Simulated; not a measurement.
# W on the Si site in SiO₂: how the atoms around it move

W on the Si site in SiO₂, a crystal with space group P3₁21: charge state +2, in a supercell of 72 atoms. The atoms were relaxed with r²SCAN.

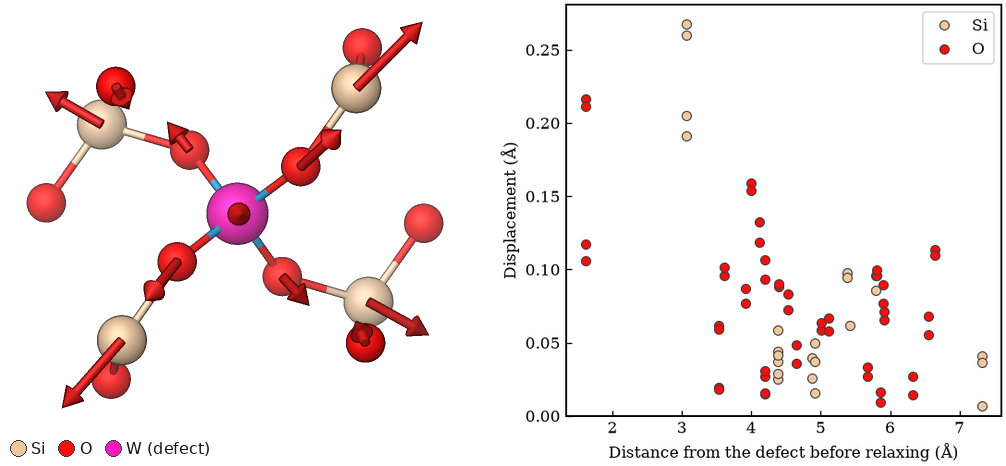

Left: the surroundings of the defect before relaxing, with arrows 6 times as long as the displacements. Right: how far each other atom moves.

The nearest neighbours of the W atom are four O. Their distance from it grows from 1.61 to 1.77 Å on average. The largest displacement of another atom is 0.27 Å; beyond 4.9 Å, half the shortest distance between a defect and its periodic image, no atom moves by more than 0.12 Å.

Run time: 2.7 min on 4 threads of Arm Neoverse V1, shared host (relaxation of atoms, r2SCAN, Si23WO48, 72 atoms, charge +2, k-mesh 1×1×1, cutoff 500 eV).
